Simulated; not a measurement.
# SiC (P6_3mc): Si_C (site 2), q = +1, part 2 of 2

Aim: the structure, spin and electronic states of Si_C (site 2) in SiC (P6_3mc) with charge +1. The model is a cell of 108 host atoms with 1 C taken out and 1 Si put in.

Plane-wave PAW DFT, r2SCAN; relaxation and single points of a defect supercell at fixed charge in a uniform background.

So far: Starting point; Relaxation, r2SCAN.

## 3. Levels and charges at this geometry

Level of this step: plane-wave PAW DFT, r2SCAN; single point of a charged defect supercell on the structure relaxed with r2SCAN; PAW set soft_1.

Defect states can disperse in a cell of this size, so the energy is taken again at a 2×2×2 shifted mesh, on the relaxed structure. This run also reports how far each state near the gap is spread, and the spin density at the nuclei.

The sampling is now a 2×2×2 shifted mesh.

The input, qp1_M1.point/input.yaml:

```yaml
crystal:
  checkpoint: "../qp1_M1.relax.run"
  host: checkpoint
total_charge: 1
basis:
  ecutwfc: 500
  xc_grid: 2
hamiltonian:
  xc: r2scan
  pseudopotentials: { kind: paw, paw: { folder: soft_1 } }
kpoints:
  mp_grid: { grid: [2, 2, 2], shift: [0.5, 0.5, 0.5] }
magnetization:
  spin_polarized: true
  initial_magnetization: 1
  spin_locking: { lock_magnetization: hard }
scf:
  occupations: { method: fermi_dirac, width: 0.01 }
  max_iter: 100
output:
  forces: true
  eigenvalues: true
  charged_corrections:
    epsilon: [7.09, 7.09, 7.35]
    static_epsilon: [10.43, 10.43, 10.95]
    defect_position: [0.666667, 0.666667, 0.374367]
  eigenstates: { localisation: true }
  populations: true
  efg: {}
  band_densities: [{ bands: [v1, v1] }, { bands: [c1, c1] }]
  write_density: true
  write_potential: true
  volumetric_format: npy
  elf: true
checkpoint:
  read: "../qp1_M1.relax.run"
  write: "../qp1_M1.point.run"
  compress: false
  write_wavefunctions: false
  write_every: 100000
```

The run is started by

```
$ dft run input.yaml --threads 8 --pin off --max-ram 15073MiB --backend cpu --events-out ev --progress --plain --runs-dir out
```

Numbers of over 12 decimals in the logs are rounded to 6 here.

The program printed:

```text
[...]
crystal.checkpoint: the structure is that of <dir>, a `relax` run, at its step 8: its result, under r2scan at a charge of 1 e; 108 atoms read, 0 with a starting moment; crystal.structure_sha256 for this input is
[...]
Crystal: 108 atoms, lattice volume = 1116.095 Å³
Basis set: ecut = 500 eV, 28399 PW (Γ), exchange–correlation on 144×144×240 points (8 copies of the dense FFT grid, shifted against one another)
Bands: 324, of which v1, the nominal top of the filled ones, is band 216 counted from 1 (215 counted from 0)
Symmetry: 1 space group operations
[...]
k-points: 4 of 8 (time reversal used)
[...]
Stability of the state it starts from, as read at its close in the collinear treatment: not read, because the mixer in use, unlike msr1, does not test its closes by its own steps (another_mixer); its run was given moments
Starting moments: Σ|m| = 1 μB on 108 of 108 sites; this step starts from the density that it was given
[...]
SCF iter  14: F=-48524.551805 eV  HF=-48524.551805 eV  |F-HF|=1.31e-10  |Δ(HF+E_count)|=   1.89e-9  Δρ=2.47e-7 (↑2.38e-7 ↓2.47e-7)  dr2=2.10e-9  dr2_τ=9.03e-12  dr2_m=5.82e-11  M=1.000 μB ∫|m|=1.110 μB  ethr=1.27e-12  ⟨swp⟩=7.8  Hψ=12456  notcnv=0
SCF 1 converged in 14 iterations: F = -48524.551805 eV  dr2 = 2.10e-9
[...]
this state was not tested for a lower state beside it, because the mixer in use, unlike msr1, does not test its closes by its own steps (another_mixer; see scf.mixing.algorithm and scf.lower_state_search)
SCF converged after 14 iterations
Magnetization: 1.0000 μB (216.0000 up, 215.0000 down)
Absolute magnetization: 1.1129 μB (∫|ρ↑−ρ↓|, with the PAW one-centre terms)
[...]
Per-site moments (μB) at R_I (Å): [(-1.19243588570386e-5, 0.775637), (0.0054415, 0.764281), (-0.000107468, 0.775372), [... 105 left out ...]
Free energy (F): -48524.551805 eV
[...]
Internal energy: -48524.550499 eV  (E = F + TS)
E sigma→0 (E₀):  -48524.551152 eV
Entropy (-TS):   -0.001307 eV (-0.012 meV/atom)
Fermi energy:    9.795243 (↑ 10.821869, ↓ 9.795243) eV
[...]
--- Forces (eV/Å), atoms counted from 1 ---
  atom   1  Si     0.04671302    -0.02648077     0.03209952
  atom   2  Si     0.36589779    -0.21379312    -0.20691874
  [... 5 atoms left out ...]
  atom   8  C     -0.16133602    -0.04658873     0.10688616
  [... 23 atoms left out ...]
  atom  32  C      0.01248935     0.12032963    -0.09633446
  [... 17 atoms left out ...]
  atom  50  Si     0.65389658    -0.16101640    -0.16479829
  [... 11 atoms left out ...]
  atom  62  Si     0.57919320    -0.33439236     0.49326487
  [... 5 atoms left out ...]
  atom  68  C     -0.31798349     0.02272898    -0.10323826
  [... 11 atoms left out ...]
  atom  80  C     -0.17426170     0.25313744    -0.11762621
  [... 11 atoms left out ...]
  atom  92  C     -0.10140464    -0.07721125    -0.09844286
  [... 5 atoms left out ...]
  atom  98  Si     0.47405292    -0.48778230    -0.15960759
  [... 2 atoms left out ...]
  atom 101  Si    -0.08820039     0.05894256    -0.01007603
  [... 2 atoms left out ...]
  atom 104  Si    -0.63464132     0.36256716    -0.08336901
  [... 4 atoms left out ...]
  max |Σ_I F_I| component: 4.59e-2 eV/Å
--- PAW observables at the nuclei: V_zz in 10²¹ V/m², potentials from the cell's mean, atoms counted from 1 ---
  [... 14 lines on atoms farther from the defect left out ...]
  atom   8  C  V_zz =    +0.271425   η = 0.6541   by run symmetry: allowed
            electrostatic potential = -418.349946 V   contact ρ = 865.756848 e/Å³   contact ρ_s (e/Å³): all electrons +0.072601, valence +0.138978
  [... 46 lines on atoms farther from the defect left out ...]
  atom  32  C  V_zz =    +0.417434   η = 0.2284   by run symmetry: allowed
[...]
atom  50  Si V_zz =    -0.867822   η = 0.6688   by run symmetry: allowed
[...]
atom  62  Si V_zz =    +1.058341   η = 0.9947   by run symmetry: allowed
[...]
atom  68  C  V_zz =    +0.441211   η = 0.3347   by run symmetry: allowed
[...]
atom  80  C  V_zz =    +0.433989   η = 0.2623   by run symmetry: allowed
[...]
atom  92  C  V_zz =    +0.405704   η = 0.1133   by run symmetry: allowed
[...]
atom  98  Si V_zz =    -0.878972   η = 0.6744   by run symmetry: allowed
[...]
atom 101  Si V_zz =    -1.193908   η = 0.0722   by run symmetry: allowed
[...]
atom 104  Si V_zz =    -3.152971   η = 0.1143   by run symmetry: allowed
[...]
F Makov-Payne    = n/a  (the rows are of the electrons' constant alone; dft place-levels tells what screens the charge)
[...]
--- Band table (eV; the first three rows and the last of 8) ---
[...]
[... further k-points left out ...]
--- Löwdin populations: 108 sites ---
  site symbol       q [e]    m [muB]
     0     Si      2.9239    -0.0001
     1     Si      2.9251    -0.0013
  [... 5 atoms left out ...]
     7      C      4.9556     0.0830
  [... 23 atoms left out ...]
    31      C      4.9514     0.0597
  [... 17 atoms left out ...]
    49     Si      3.1355     0.0344
  [... 11 atoms left out ...]
    61     Si      3.1275     0.0408
  [... 5 atoms left out ...]
    67      C      4.9522     0.0587
  [... 11 atoms left out ...]
    79      C      4.9516     0.0605
  [... 11 atoms left out ...]
    91      C      4.9507     0.0619
  [... 5 atoms left out ...]
    97     Si      3.1369     0.0324
  [... 2 atoms left out ...]
   100     Si      3.1690    -0.0111
  [... 2 atoms left out ...]
   103     Si      4.0686     0.2740
  [... 4 atoms left out ...]
  spilling = 0.010238 (of n_electrons = 431.000000)
--- Band densities, each state counted as filled ---
  window                                       electrons  max residual (eV)  cut levels
  bands: [v1, v1]                    1.000000 + 1.000000             1.9e-4           0
  bands: [c1, c1]                    1.000000 + 1.000000             7.2e-5           0
```

Wall time 6 min (8 threads of Arm Neoverse V1, shared host); peak memory 11 GiB; 48 min of CPU time.

Under r2SCAN at a 2×2×2 shifted mesh the largest force component on this structure is 0.65 eV/Å, so it isn't at rest in these settings.

From eigenstates.tsv, first k-point; energies on the run's zero. The participation number counts the atoms that a state is spread over, of 108; bands count from 0.

```tsv
spin	band	energy (eV)	occupation	participation	largest share on	share
down	209	8.786	1.00	71.6	C95	0.03
down	210	8.927	1.00	70.5	Si104	0.03
down	211	9.032	1.00	69.8	C7	0.03
down	212	9.082	1.00	68.0	Si104	0.04
down	213	9.217	1.00	32.0	Si104	0.12
down	214	9.470	1.00	25.1	Si104	0.14
down	215	9.831	0.03	11.7	Si104	0.22
down	216	12.233	0.00	82.2	Si62	0.02
down	217	12.293	0.00	96.6	Si4	0.02
down	218	12.541	0.00	80.5	Si101	0.03
down	219	12.604	0.00	94.1	Si87	0.02
up	210	8.857	1.00	58.8	Si104	0.06
up	211	9.007	1.00	66.0	C19	0.04
up	212	9.031	1.00	64.5	C43	0.05
up	213	9.133	1.00	67.0	Si104	0.04
up	214	9.421	1.00	27.3	Si104	0.13
up	215	9.554	1.00	14.6	Si104	0.19
up	216	12.220	0.00	80.8	Si62	0.03
up	217	12.279	0.00	95.3	Si4	0.02
up	218	12.530	0.00	79.5	Si101	0.03
up	219	12.590	0.00	93.0	Si87	0.02
up	220	12.799	0.00	96.6	Si104	0.02
```

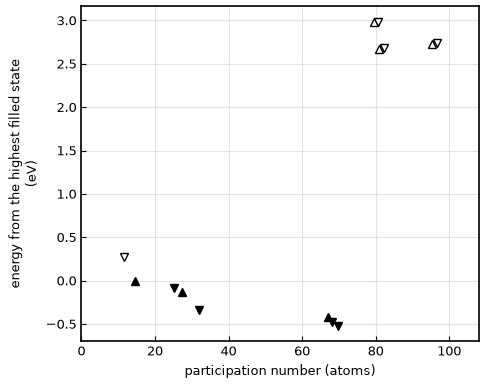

States next to the filling edge at the first k-point: energy against spread. Filled marks are occupied, open marks empty; triangles up and down are the spins.

Under r2SCAN at the first k-point of a 2×2×2 shifted mesh, the highest filled state is spin up, spread over 15 of 108 atoms, and the lowest empty one, 0.28 eV above it, is spin down, spread over 12 of 108 atoms.

Valence electrons by atom (Löwdin), nearest atoms first, with the excess over far atoms of the same element, which can also hold differences between inequivalent host sites (the log counts sites from 0):

```tsv
atom	distance from the centre (Å)	electrons	excess
Si104	0.03	4.069	1.136
Si98	2.15	3.137	0.204
Si50	2.16	3.136	0.203
Si62	2.19	3.127	0.195
Si101	2.19	3.169	0.236
C32	3.10	4.951	-0.024
C92	3.10	4.951	-0.025
C80	3.11	4.952	-0.024
```

The largest moments in the atoms' spheres: Si104 0.11, C56 0.05, C8 0.05, C92 0.04, C32 0.04, C80 0.04 μB.

Contact couplings A = (2/3) μ0 ge μB gN μN ρs / (2S h), for each element's most abundant magnetic isotope:

```tsv
atom	isotope	distance from the centre (Å)	contact spin density (e/Å³)	A (MHz)
Si104	29Si	0.03	0.317	-41.8
Si2	29Si	4.74	-0.105	13.8
C92	13C	3.10	0.0778	13.0
C80	13C	3.11	0.0760	12.7
C32	13C	3.10	0.0739	12.3
C56	13C	3.14	0.0728	12.1
C8	13C	3.13	0.0726	12.1
C68	13C	3.12	0.0726	12.1
Si101	29Si	2.19	-0.0851	11.2
Si14	29Si	3.63	-0.0393	5.2
```

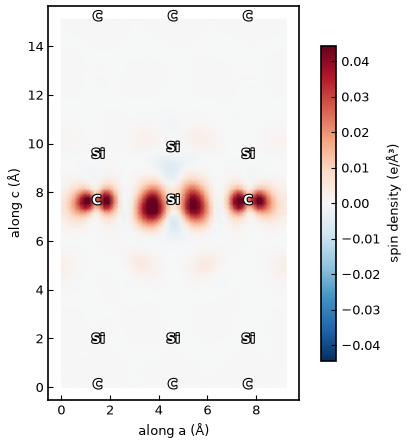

Spin density in the ac plane at fractional y = 0.667, through the centre, with atoms of Si and C within 0.45 Å of it.

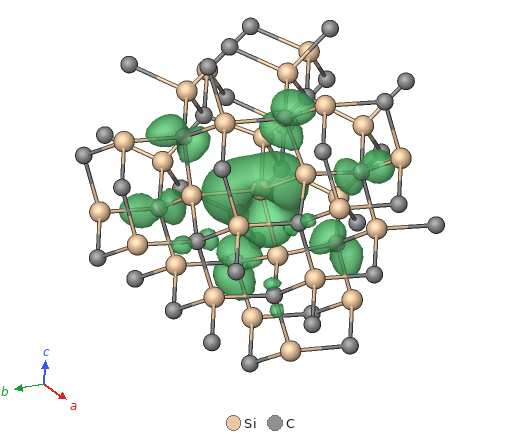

Surface of spin density = 0.015 e/Å³, which holds about 50 % of the integral of its size. Atoms within 5.5 Å of the centre are drawn.

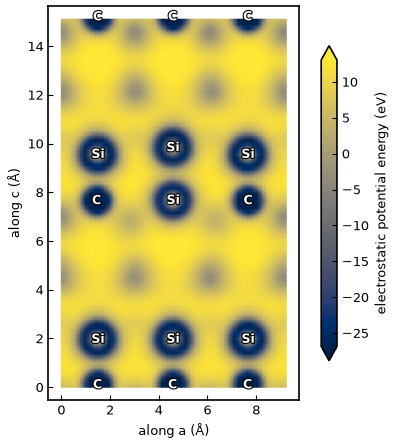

Electrostatic potential energy in the ac plane at fractional y = 0.667, through the centre, with atoms of Si and C within 0.45 Å of it. With pseudopotentials it is smooth inside the atoms' cores, unlike the true potential.

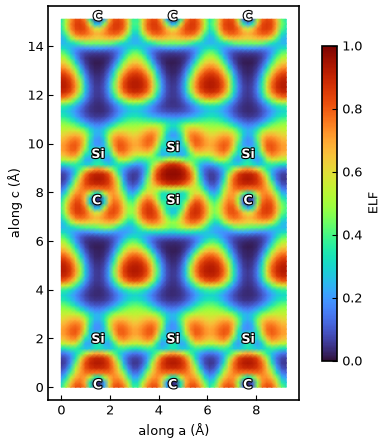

ELF in the ac plane at fractional y = 0.667, through the centre, with atoms of Si and C within 0.45 Å of it. It is the smooth field of the valence electrons, not physical close to the nuclei.

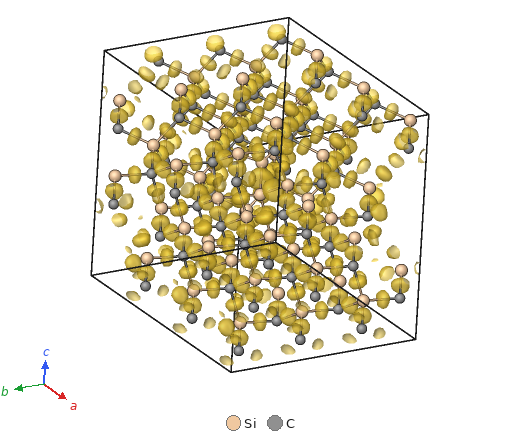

Surface of ELF = 0.85.

From the caveats of place-levels on the r2SCAN run of this state at a 2×2×2 shifted mesh, each cut to its opening words:

- charge +1 (1 μB): it parts from the run at its places by a charge that spreads by about 1.7 Å along one vector (1.4 Å or more is wide), by its potential at epsilon [7.09, 7.09, [...]
- charge +1 (1 μB): the host's ions (past the first shell or, of a walk that freed a part, those that it held) aren't shown at rest: they stand up to 0.094 Å off their sites, 3.18 [...]
- charge +1 (1 μB): its sublattices stand up to 0.0295 Å off the host's, which by the two runs' forces adds about +0.02 eV to its energy against the host's, and moves the band [...]
- charge +1 (1 μB): flagged: stability check not made

## 4. Results

* charge: +1
* total moment: 1.00 μB, locked in the input
* energy gained in the first finished relaxation of this state as set up: 8.21 eV, from the randomly displaced start
* largest displacement from the ideal sites: 0.31 Å
* neighbours of Si104: Si 2.16, Si 2.16, Si 2.16, Si 2.21, C 3.09, C 3.09, C 3.12, C 3.12, C 3.13, C 3.13 Å
* correction by place-levels, image charge and alignment (r2SCAN): 0.20 eV
* move of Si104 off its site: 0.03 Å
* highest filled state at the first k-point: spin up, spread over 15 of 108 atoms
* lowest empty state at the first k-point: 0.28 eV above it, spin down, spread over 12 of 108 atoms

In words: At charge +1 the cell relaxes by 8.21 eV from its start (a figure that depends in part on that start) in its first finished relaxation; after the last one (r2SCAN) atoms stand up to 0.31 Å from the ideal sites; at the first k-point the highest filled state is spread over 15 of 108 atoms and the lowest empty one lies 0.28 eV above it. place-levels (r2SCAN) holds charge +1 at 1 μB, and puts (+2/+1) at -0.07 eV (with band filling) and (+1/0) at 0.17 eV above the valence top, with a gap of 2.37 eV. The energy fell by 8.208 eV from the randomly displaced start; against the sites as typed, Si62 ends farthest off, by 0.31 Å, once the mean shift is taken out. Against a neutral run at the same places, place-levels reads the difference in charge as wide (1.71 Å where it is widest against the cell, wide from 1.39 Å); the carrier so read can be that of either run. What this leaves open: r2SCAN makes the gap too small and tends to spread out bound carriers; force components of up to 0.65 eV/Å remain in a run at the final settings.

[Logs are printed without paths, hosts, clocks, repeated set-up lines and the standing remarks that a program may print on its own settings, such as how far it seeks lower states.]

[Hosts, paths, dates, database ids (printed as entryN), source tags and the programs' standing remarks are cut or masked in the printed files.]

[A defect's name tells the site on which it was built; relaxed atoms can leave that site.]

[For some hosts the program warned that the k-mesh of the response run may be too coarse for force constants and the static dielectric constant; such warnings are not shown here.]
